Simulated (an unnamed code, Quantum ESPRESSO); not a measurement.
**CaO (Lime): third-order response**

Wanted: vibrational spectra of CaO (Lime) from linear and non-linear response.

Program: Quantum ESPRESSO 8.0 development, patched. Level of theory: DFT LDA, scalar-relativistic, plane waves, PseudoDojo norm-conserving pseudopotentials. Results are calculated unless marked as measured.

## 1. The starting structure

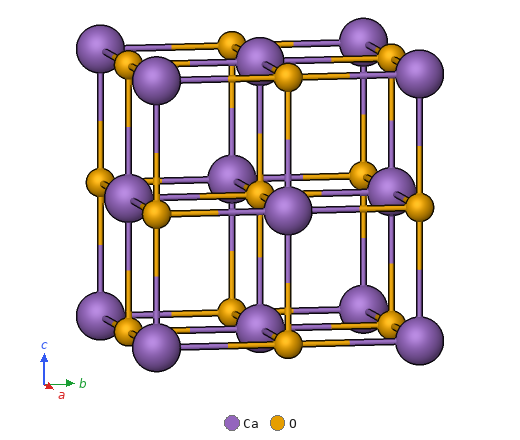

Start, viewed slightly off an axis; calcium purple, oxygen orange. This picture shows the conventional cell, with its axes. Some periodic images of atoms are drawn too.

## 2. A first look

Before anything dear is run, a loose run with smearing shows whether this is a metal and how far the cell is from rest.

The input, probe.in:

```
&CONTROL
  calculation = 'scf'
  prefix      = 'x'
  outdir      = './tmp'
  pseudo_dir  = './pseudo'
  tprnfor     = .true.
  tstress     = .true.
  verbosity   = 'high'
/
&SYSTEM
  ibrav       = 2
  celldm(1)   = 9.09525184
  nat         = 2
  ntyp        = 2
  ecutwfc     = 84.0
  occupations = 'smearing'
  smearing    = 'gaussian'
  degauss     = 0.01
/
&ELECTRONS
  conv_thr         = 1.0d-07
  mixing_beta      = 0.7
  electron_maxstep = 100
/
ATOMIC_SPECIES
 Ca     40.0780  Ca.upf
 O      15.9990  O.upf
ATOMIC_POSITIONS crystal
 Ca     0.000000000   0.000000000   0.000000000
 O      0.500000000   0.500000000   0.500000000
K_POINTS automatic
 6 6 6 0 0 0
```

On the command line:

```sh
> OMP_NUM_THREADS=1 mpirun -n 2 pw.x -nk 2 -in probe.in > probe.out
```

Output:

```text
[banners, grids, parts of the stress and lines that vanish by symmetry left out]
Program PWSCF v.8.0dev
     bravais-lattice index     =            2
     lattice parameter (alat)  =       9.0953  a.u.
[...]
kinetic-energy cutoff     =      84.0000  Ry
     charge density cutoff     =     336.0000  Ry
     scf convergence threshold =      1.0E-07
[...]
Exchange-correlation= SLA-PW-NOGX-NOGC
                           (   1   4   0   0   0   0   0)
[...]
48 Sym. Ops., with inversion, found
[...]
(     0          1          0      )
                  (     0          0          1      )
[...]
(  0.0000000  1.0000000  0.0000000 )
                  (  0.0000000  0.0000000  1.0000000 )
[...]
(     1          0         -1      )
                  (     0          0         -1      )
[...]
(  0.0000000 -1.0000000  0.0000000 )
[...]
(     0          1         -1      )
                  (     0          1          0      )
[...]
( -1.0000000  0.0000000  0.0000000 )
                  (  0.0000000  1.0000000  0.0000000 )
[...]
number of k points=    16  Gaussian smearing, width (Ry)=  0.0100
[...]
End of self-consistent calculation
[...]
the Fermi energy is     9.0721 ev
!    total energy              =    -110.66383837 Ry
[...]
convergence has been achieved in   8 iterations
[...]
atom    1 type  1   force =     0.00000000    0.00000000   -0.00000000
     atom    2 type  2   force =     0.00000000    0.00000000    0.00000000
[...]
Total force =     0.000000     Total SCF correction =     0.000000
[...]
total   stress  (Ry/bohr**3)                   (kbar)     P=      -76.23
[...]
XML data file, charge density, pseudopotentials, collected wavefunctions

   JOB DONE.
```

Run time: 4.5 s. Hardware: 2 MPI ranks of Intel Xeon Platinum 8375C at 2.90GHz (Ice Lake), shared host.

Read from the output:

- volume per atom: 13.94 Å³
- pressure: -7.623 GPa
- gap on the k-mesh: 3.494 eV

A gap of 3.5 eV opens on this mesh, so the crystal is taken as an insulator; the start stands at -7.6 GPa.

## 3. Relaxing the cell and atoms

The relaxation runs at a cutoff a fifth above that of the response, since stress converges more slowly with the basis than frequencies do. Forces and stress are brought to rest with tight thresholds.

The input, relax.in:

```
&CONTROL
  calculation   = 'vc-relax'
  prefix        = 'x'
  outdir        = './tmp'
  pseudo_dir    = './pseudo'
  tprnfor       = .true.
  tstress       = .true.
  forc_conv_thr = 2.0d-05
  etot_conv_thr = 1.0d-07
  nstep         = 40
/
&SYSTEM
  ibrav       = 2
  celldm(1)   = 9.09525184
  nat         = 2
  ntyp        = 2
  ecutwfc     = 101
  occupations = 'fixed'
  nbnd        = 10
/
&ELECTRONS
  conv_thr         = 1.0d-11
  mixing_beta      = 0.7
  electron_maxstep = 100
/
&IONS
/
&CELL
  press_conv_thr = 0.2
/
ATOMIC_SPECIES
 Ca     40.0780  Ca.upf
 O      15.9990  O.upf
ATOMIC_POSITIONS crystal
 Ca     0.000000000   0.000000000   0.000000000
 O      0.500000000   0.500000000   0.500000000
K_POINTS automatic
 8 8 8 0 0 0
```

On the command line:

```sh
> OMP_NUM_THREADS=1 mpirun -n 2 pw.x -nk 2 -in relax.in > relax.out
```

Output:

```text
[banners, grids, parts of the stress and lines that vanish by symmetry left out]
[banner, memory and clock lines left out]
Program PWSCF v.8.0dev

[...]
kinetic-energy cutoff     =     101.0000  Ry
     charge density cutoff     =     404.0000  Ry
     scf convergence threshold =      1.0E-11
[...]
energy convergence thresh.=      1.0E-07
     force convergence thresh. =      2.0E-05
     press convergence thresh. =      2.0E-01
     Exchange-correlation= SLA-PW-NOGX-NOGC
                           (   1   4   0   0   0   0   0)
[...]
48 Sym. Ops., with inversion, found
[...]
number of k points=    29
[...]
End of self-consistent calculation
[...]
highest occupied, lowest unoccupied level (ev):     7.3371   10.8305
!    total energy              =    -110.66387065 Ry
[...]
convergence has been achieved in  13 iterations
[...]
atom    1 type  1   force =     0.00000000    0.00000000   -0.00000000
     atom    2 type  2   force =     0.00000000    0.00000000    0.00000000
     Total force =     0.000000     Total SCF correction =     0.000000
[...]
total   stress  (Ry/bohr**3)                   (kbar)     P=      -76.22
[...]
number of bfgs steps    =   0
[...]
CELL_PARAMETERS (alat=  9.09525184)
[...]
ATOMIC_POSITIONS (crystal)
Ca              -0.0000000000       -0.0000000000        0.0000000000
O                0.5000000000        0.5000000000        0.5000000000
[...]
New effective cutoffs (rho, wfc):  413.43  103.66
[...]
End of self-consistent calculation
[...]
highest occupied, lowest unoccupied level (ev):     7.7795   11.2536
!    total energy              =    -110.66665257 Ry
[...]
convergence has been achieved in   8 iterations
[...]
atom    1 type  1   force =     0.00000000    0.00000000    0.00000000
     atom    2 type  2   force =     0.00000000    0.00000000    0.00000000
     Total force =     0.000000     Total SCF correction =     0.000000
[...]
total   stress  (Ry/bohr**3)                   (kbar)     P=      -35.73
[...]
number of bfgs steps    =   1
[...]
CELL_PARAMETERS (alat=  9.09525184)
[...]
ATOMIC_POSITIONS (crystal)
Ca              -0.0000000000       -0.0000000000        0.0000000000
O                0.5000000000        0.5000000000        0.5000000000
[...]
New effective cutoffs (rho, wfc):  422.70  105.99
[...]
c_bands: 1 eigenvalues not converged on the other pools
[...]
End of self-consistent calculation
[...]
highest occupied, lowest unoccupied level (ev):     8.1711   11.6227
!    total energy              =    -110.66729817 Ry
[...]
convergence has been achieved in  13 iterations
[...]
atom    1 type  1   force =     0.00000000    0.00000000    0.00000000
     atom    2 type  2   force =    -0.00000000   -0.00000000   -0.00000000
     Total force =     0.000000     Total SCF correction =     0.000000
[...]
total   stress  (Ry/bohr**3)                   (kbar)     P=        4.88
[...]
number of bfgs steps    =   2
[...]
CELL_PARAMETERS (alat=  9.09525184)
[...]
ATOMIC_POSITIONS (crystal)
[...]
New effective cutoffs (rho, wfc):  421.59  105.71
[...]
End of self-consistent calculation
[...]
highest occupied, lowest unoccupied level (ev):     8.1239   11.5785
!    total energy              =    -110.66730903 Ry
[...]
convergence has been achieved in   9 iterations
[...]
atom    1 type  1   force =     0.00000000    0.00000000    0.00000000
     atom    2 type  2   force =     0.00000000    0.00000000    0.00000000
     Total force =     0.000000     Total SCF correction =     0.000000
[...]
total   stress  (Ry/bohr**3)                   (kbar)     P=       -0.25
[...]
number of bfgs steps    =   3
[...]
CELL_PARAMETERS (alat=  9.09525184)
[...]
ATOMIC_POSITIONS (crystal)
[...]
New effective cutoffs (rho, wfc):  421.65  105.72
[...]
End of self-consistent calculation
[...]
highest occupied, lowest unoccupied level (ev):     8.1262   11.5807
!    total energy              =    -110.66730906 Ry
[...]
convergence has been achieved in   5 iterations
[...]
atom    1 type  1   force =     0.00000000    0.00000000    0.00000000
     atom    2 type  2   force =    -0.00000000   -0.00000000   -0.00000000
     Total force =     0.000000     Total SCF correction =     0.000000
[...]
total   stress  (Ry/bohr**3)                   (kbar)     P=       -0.00
[...]
bfgs converged in   5 scf cycles and   4 bfgs steps
[...]
End of BFGS Geometry Optimization
     Final enthalpy           =    -110.6673090560 Ry
     File ./tmp/x.bfgs deleted, as requested
[...]
CELL_PARAMETERS (alat=  9.09525184)
[...]
ATOMIC_POSITIONS (crystal)
Ca              -0.0000000000        0.0000000000       -0.0000000000
O                0.5000000000        0.5000000000        0.5000000000
[...]
Final scf calculation at the relaxed structure.
[...]
kinetic-energy cutoff     =     101.0000  Ry
     charge density cutoff     =     404.0000  Ry
     scf convergence threshold =      1.0E-13
[...]
press convergence thresh. =      2.0E-01
     Exchange-correlation= SLA-PW-NOGX-NOGC
                           (   1   4   0   0   0   0   0)
[...]
48 Sym. Ops., with inversion, found
[...]
number of k points=    29
[...]
c_bands: 1 eigenvalues not converged on the other pools
[...]
End of self-consistent calculation
[...]
highest occupied, lowest unoccupied level (ev):     8.1262   11.5807
!    total energy              =    -110.66730707 Ry
[...]
convergence has been achieved in  14 iterations
[...]
atom    1 type  1   force =    -0.00000000    0.00000000    0.00000000
     atom    2 type  2   force =     0.00000000    0.00000000    0.00000000
     Total force =     0.000000     Total SCF correction =     0.000000
[...]
total   stress  (Ry/bohr**3)                   (kbar)     P=       -0.01
[...]
XML data file, charge density, pseudopotentials, collected wavefunctions
```

Wall time 52 s (2 MPI ranks).

Relaxation path:

```
step  energy less that of the first step (eV)  largest force (eV/Å)  pressure (GPa)  volume (Å³)
   1                                   0.0000                0.0000           -7.62        27.87
   2                                  -0.0378                0.0000           -3.57        26.80
   3                                  -0.0466                0.0000            0.49        25.93
   4                                  -0.0468                0.0000           -0.03        26.03
   5                                  -0.0468                0.0000            0.00        26.02
   6                                  -0.0468                0.0000            0.00        26.02
```

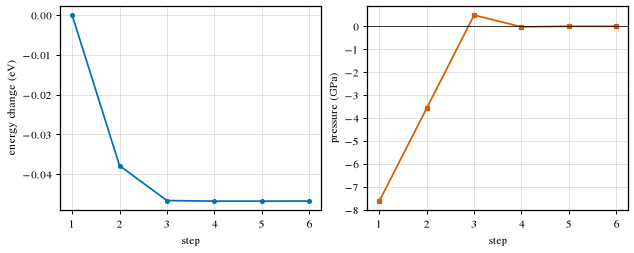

Energy and pressure along the relaxation.

```
conventional cell, symmetrised  before  after  change
                         a (Å)   4.813  4.704  -2.3 %
                         b (Å)   4.813  4.704  -2.3 %
                         c (Å)   4.813  4.704  -2.3 %
              volume (Å³/atom)   13.94  13.01  -6.6 %
```

Final coordinates:

```xyz
2
Lattice="-2.3521 0.0000 2.3521 0.0000 2.3521 2.3521 -2.3521 2.3521 0.0000" Properties=species:S:1:pos:R:3 pbc="T T T"
Ca    0.0000    0.0000    0.0000
O    -2.3521    2.3521    2.3521
```

The last row of the table of steps is pw.x's closing run on a basis chosen anew for the final cell, so its energy can jump.

This step gave:

- volume per atom: 13.01 Å³
- pressure: -0.001 GPa
- gap on the k-mesh: 3.454 eV

The volume changes by -6.6 % from the cell with which this run began.

## 4. Self-consistent run for the response

The response is built on this ground state, so it is converged far tighter than an energy would need. With a gap, occupations are fixed, which also allows the response to an electric field.

The input, scf.in:

```
&CONTROL
  calculation = 'scf'
  prefix      = 'x'
  outdir      = './tmp'
  pseudo_dir  = './pseudo'
  tprnfor     = .true.
  tstress     = .true.
/
&SYSTEM
  ibrav       = 2
  celldm(1)   = 8.88950538
  nat         = 2
  ntyp        = 2
  ecutwfc     = 84.0
  occupations = 'fixed'
  nbnd        = 10
/
&ELECTRONS
  conv_thr         = 1.0d-12
  mixing_beta      = 0.7
  electron_maxstep = 100
/
ATOMIC_SPECIES
 Ca     40.0780  Ca.upf
 O      15.9990  O.upf
ATOMIC_POSITIONS crystal
 Ca     0.000000000   0.000000000   0.000000000
 O      0.500000000   0.500000000   0.500000000
K_POINTS automatic
 8 8 8 0 0 0
```

On the command line:

```sh
> OMP_NUM_THREADS=1 mpirun -n 2 pw.x -nk 2 -in scf.in > scf.out
```

Output:

```text
[banners, grids, parts of the stress and lines that vanish by symmetry left out]
[banner, memory and clock lines left out]
Program PWSCF v.8.0dev

[...]
kinetic-energy cutoff     =      84.0000  Ry
     charge density cutoff     =     336.0000  Ry
     scf convergence threshold =      1.0E-12
[...]
Exchange-correlation= SLA-PW-NOGX-NOGC
                           (   1   4   0   0   0   0   0)
[...]
48 Sym. Ops., with inversion, found
[...]
number of k points=    29
[...]
c_bands: 1 eigenvalues not converged on the other pools
[...]
End of self-consistent calculation
[...]
highest occupied, lowest unoccupied level (ev):     8.1262   11.5807
!    total energy              =    -110.66728575 Ry
[...]
convergence has been achieved in  13 iterations
[...]
atom    1 type  1   force =    -0.00000000   -0.00000000    0.00000000
     atom    2 type  2   force =    -0.00000000   -0.00000000   -0.00000000
     Total force =     0.000000     Total SCF correction =     0.000000
[...]
total   stress  (Ry/bohr**3)                   (kbar)     P=       -0.29
[...]
XML data file, charge density, pseudopotentials, collected wavefunctions
```

Wall time 8.9 s (2 MPI ranks).

Numbers from this step:

* pressure: -0.02900 GPa

The cell stands at -0.029 GPa, close enough for phonons.

(Continued in part 2 of 3.)

[Host names and launcher messages were left out of these logs when they were recorded.]

[Logs are printed without paths, hosts, clocks, repeated set-up lines and the standing remarks that a program may print on its own settings, such as how far it seeks lower states.]

[Hosts, paths, dates, database ids (printed as entryN), source tags and the programs' standing remarks are cut or masked in the printed files.]
